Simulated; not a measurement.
# Ru (P6_3/mmc, 2 atoms in the cell): heat capacity C_V against temperature, fitted and tested on a withheld row

System: Ru (P6_3/mmc, 2 atoms in the cell), 2 Ru in the cell. Cell as run: a = 2.691, b = 2.691, c = 4.248 Å, angles 90.0, 90.0, 120.0°, 2 atoms. From the study “Lattice dynamics of Ru (P6_3/mmc, 2 atoms in the cell)”.

Method: DFT PBEsol, scalar-relativistic, plane waves, PAW; PAW set soft_1. Settings shared by all rows: cutoff 420 eV, 21×21×12 k-mesh, 3×3×4 q-mesh, Methfessel-Paxton occupations, smearing width 0.2 eV, PAW set soft 1. The q mesh stands for a supercell only 8.1 Å across, so branches between the solved wavevectors are rough. These are harmonic frequencies at zero temperature: anharmonic shifts, linewidths and thermal expansion are left out.

Harmonic thermodynamic functions per atom, from the density of states. Interpolated from a 3×3×4 q mesh, rough between the solved points.

Computed values, one withheld:

| temperature (K) | heat capacity C_V (J/mol-atom/K) |
| --- | --- |
| 0 | 0.00 |
| 50 | 3.27 |
| 100 | 12.85 |
| 200 | 20.79 |
| 300 | 22.97 |
| 400 | 23.80 |
| 500 | ? |
| 600 | 24.43 |
| 700 | 24.56 |
| 800 | 24.65 |
| 900 | 24.71 |
| 1000 | 24.76 |

What heat capacity C_V should the row at temperature = 500 K hold? Fit a suitable law to the other rows.

**Law.** At high temperature the harmonic heat capacity approaches 3R as C_V = 3R (1 − Θ²/20T² + b/T⁴), a parabola in 1/T², with Θ the second-moment Debye temperature. Only rows above 0.85 × 3R are used. In symbols, C_V = c0 + c1 w + c2 w², w = 10⁴/T², with heat capacity C_V in J/mol-atom/K.

**Fit.** Least squares on 7 rows gives c0 = 24.9457, c1 = -19.0067 and c2 = 11.0212.

| temperature (K) | w | computed | fit | computed − fit |
| --- | --- | --- | --- | --- |
| 300 | 0.11111 | 22.97 | 22.970 | 0.000 |
| 400 | 0.0625 | 23.80 | 23.801 | -0.001 |
| 600 | 0.027778 | 24.43 | 24.426 | 0.004 |
| 700 | 0.020408 | 24.56 | 24.562 | -0.002 |
| 800 | 0.015625 | 24.65 | 24.651 | -0.001 |
| 900 | 0.012346 | 24.71 | 24.713 | -0.003 |
| 1000 | 0.01 | 24.76 | 24.757 | 0.003 |

The intercept, 24.95, stands against 3R = 24.94 J/(mol K). From the linear term, Θ = √(−20 × 10⁴ c1 / c0) = 390 K.

**Prediction.** At temperature = 500 K, w = 0.04, so the law predicts 24.203 J/mol-atom/K. The computed value is 24.20 J/mol-atom/K, within one unit of its last digit of the prediction. The row lies between fitted rows, so this is an interpolation. The miss is of the size of the rounding of the printed values.

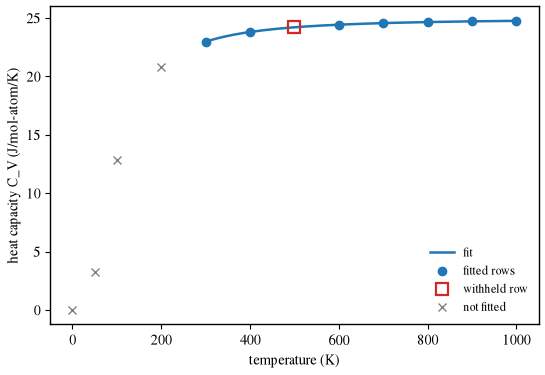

The rows, the fitted law and the withheld row.

Measured cost: 6.8 min on 4 threads of Arm Neoverse V2, shared host (DFPT phonons, PBEsol, Ru, 2 atoms, k-mesh 21×21×12, cutoff 420 eV, q-mesh 3×3×4).

[Hosts, paths, dates, database ids (printed as entryN), source tags and the programs' standing remarks are cut or masked in the printed files.]
